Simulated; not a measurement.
# V_H in MgH₂: formation energy and charge states

An H vacancy (V_H) in MgH₂ (Pbcn), in a supercell of 96 atoms, by r²SCAN. Formation energies are given under H-rich conditions. Each straight piece belongs to one charge state, whose charge is the slope; dots mark the transition levels.

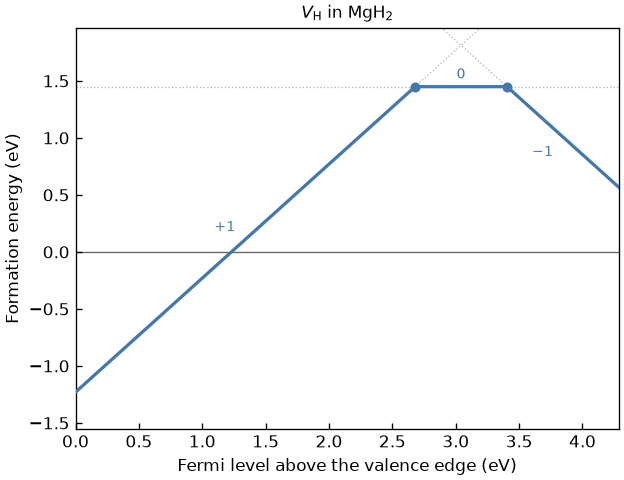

## Questions

1. Which charge state is the lowest with the Fermi level 2.6 eV above the valence edge, and what does the defect cost there?
2. Where is the level ε(+1/0)?
3. Does it act as a donor or an acceptor when the Fermi level is in the middle of the gap?

## Answers

1. +1, at 1.37 eV.
2. 2.68 eV above the valence edge, which is 1.61 eV below the conduction edge.
3. As a donor: it is positively charged.

Where a line runs below zero the crystal would take up the defect until the Fermi level has moved. Charge states from +1 to −1 were run. The corrections for finite cell size reach 0.19 eV. The gap is 4.29 eV in r²SCAN, as a rule still less than the measured one. Whether MgH₂ takes this structure at room conditions isn't tested here. Compounds other than the host aren't considered in these limits.

Unless a measurement is named, the values are calculated.

Wall times in the study that this comes from, which may hold more runs than are used here, all on 4 threads of Arm Neoverse V1, shared host:

| run | level | formula | atoms | charge | k-mesh | cutoff | wall time |
| --- | --- | --- | --- | --- | --- | --- | --- |
| cell relaxation | r2SCAN | MgH2 | 12 | 0 | 6×5×6 | 500 eV | 21 s |
| relaxation of atoms | r2SCAN | Mg32H63 | 95 | -1 | 1×1×1 | 500 eV | 65 s |
| relaxation of atoms | r2SCAN, spin-polarised | Mg32H63 | 95 | 0 | 1×1×1 | 500 eV | 2.3 min |
| relaxation of atoms | r2SCAN | Mg32H63 | 95 | +1 | 1×1×1 | 500 eV | 58 s |
| relaxation of atoms and bands | r2SCAN | MgH2 | 12 | 0 | 2×2×2 | 500 eV | 22 s |
| SCF, from a saved state | r2SCAN | Mg32H63 | 95 | -1 | 2×2×2 | 500 eV | 2.3 min |
| SCF and fields at the nuclei, from a saved state | r2SCAN, spin-polarised | Mg32H63 | 95 | 0 | 2×2×2 | 500 eV | 6.4 min |
| SCF, from a saved state | r2SCAN | Mg32H63 | 95 | +1 | 2×2×2 | 500 eV | 2.2 min |
| SCF and bands | r2SCAN | MgH2 | 12 | 0 | 4×4×4 | 500 eV | 20 s |
| place-levels (post-processing) | r2SCAN | Mg32H63 | 95 | 0 | – | – | 0.26 s |

Each time is that of one step. Some steps read the files of earlier runs, which need not all be listed here.
